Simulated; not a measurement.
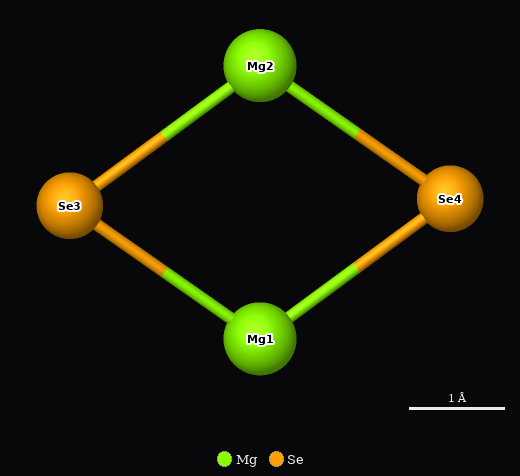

**Figure 1.** The structure as given in the input (ball-and-stick view, seen at a tilt; atoms are numbered from 1 in the order of the input). Sticks mark near contacts.

# Single-point calculation of Mg2Se2 (charge −1)

System: Mg2Se2, charge −1, multiplicity 2.
Method: UKS B3LYP-D4/6-31G.

The geometry comes from this level: r2SCAN-D4/def2-SVPD.

## Input
```yaml
crystal:
  periodic: [false, false, false]
  atoms:
    - {symbol: Mg, position_ang: [-0.119553, -1.295353, 0.636125]}
    - {symbol: Mg, position_ang: [0.119554, 1.295403, -0.636089]}
    - {symbol: Se, position_ang: [-2.028484, 0.175877, -0.023027]}
    - {symbol: Se, position_ang: [2.028483, -0.175927, 0.022981]}
basis:
  gaussian: {orbitals: 6-31G}
total_charge: -1
magnetization: {spin_polarized: true, initial_magnetization: 1}
hamiltonian: {xc: {name: B3LYP}, dispersion: d4}
scf: {omitted_lower_state_checks: [starts]}
output: {orbitals: {seedname: orbitals}}
```

Machine: 4 threads of Arm Neoverse V1, 23 GiB of memory available, shared host.

Launched with:
```bash
dft run in.yaml --threads 4 --pin off --events-out ev --progress --plain --max-ram 3916MiB
```

## What the program printed
```
Functional definition: B3LYP
  name "B3LYP"
  cite "Stephens, Devlin, Chabalowski & Frisch, J. Phys. Chem. 98, 11623 (1994) doi:10.1021/j100096a001"
  cite "Becke, Phys. Rev. A 38, 3098 (1988) doi:10.1103/PhysRevA.38.3098"
  cite "Lee, Yang & Parr, Phys. Rev. B 37, 785 (1988) doi:10.1103/PhysRevB.37.785"
  cite "Vosko, Wilk & Nusair, Can. J. Phys. 58, 1200 (1980) doi:10.1139/p80-159"
  parameter a0 = 0.2
  parameter ax = 0.72
  parameter ac = 0.81
  exchange = (1 - a0 - ax)*slater_x + ax*b88_x + a0*exact_x
  correlation = (1 - ac)*vwn_rpa_c + ac*lyp_c
these checks for a lower state are left out or cut short: starts
768 factors; integrals over basis functions are off by at most 2.6e-4 eV
mean field evaluation 1: about -141574.3235 eV, gradient 1.2e1 eV
mean field evaluation 2: about -141573.3721 eV, gradient 1.6e1 eV
mean field evaluation 4: about -141575.7312 eV, gradient 2.3e-1 eV
mean field evaluation 8: about -141575.7689 eV, gradient 3.2e-2 eV
mean field evaluation 16: about -141575.7689 eV, gradient 8.0e-5 eV
mean field -141575.76894497 eV, -5202.8135452249 hartree, gradient 8.0e-5 eV, S^2 0.763757; 0 other end points of the search recorded, 0 dependent functions left out
reference -141575.76915043 eV, -5202.8135527754 hartree; 47, 46 occupied and 37, 38 virtual orbitals, 768 factors
Total energy: -141576.00848535 eV, -5202.8223481713 hartree
Checks for a lower state left out: starts
```

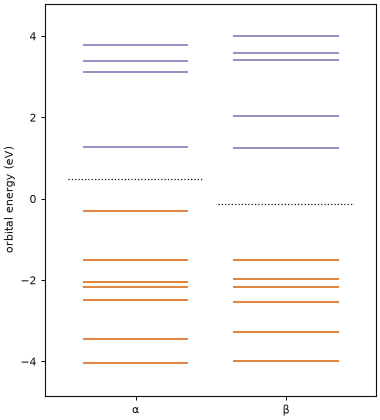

**Figure 2.** Orbital energies near the frontier for α and β spins; the dotted line parts filled from empty levels, and levels within 0.02 eV of each other stand side by side. α: highest filled −0.30 eV, lowest empty 1.28 eV, 1.58 eV apart; β: highest filled −1.52 eV, lowest empty 1.23 eV, 2.75 eV apart.

## Results in brief

```json
{"quantity": "outcome", "value": "converged"}
{"quantity": "total energy", "value": "−141576.0085 eV"}
{"quantity": "mean-field energy", "value": "−141575.7692 eV"}
{"quantity": "dispersion energy", "value": "−0.2393 eV"}
{"quantity": "⟨S²⟩", "value": "0.764"}
{"quantity": "SCF solution under orbital rotations", "value": "stable"}
{"quantity": "HOMO (either spin)", "value": "−0.30 eV"}
{"quantity": "LUMO (either spin)", "value": "1.23 eV"}
{"quantity": "wall time", "value": "2 s (CPU time 7.6 s)"}
{"quantity": "peak memory", "value": "0.28 GiB"}
```
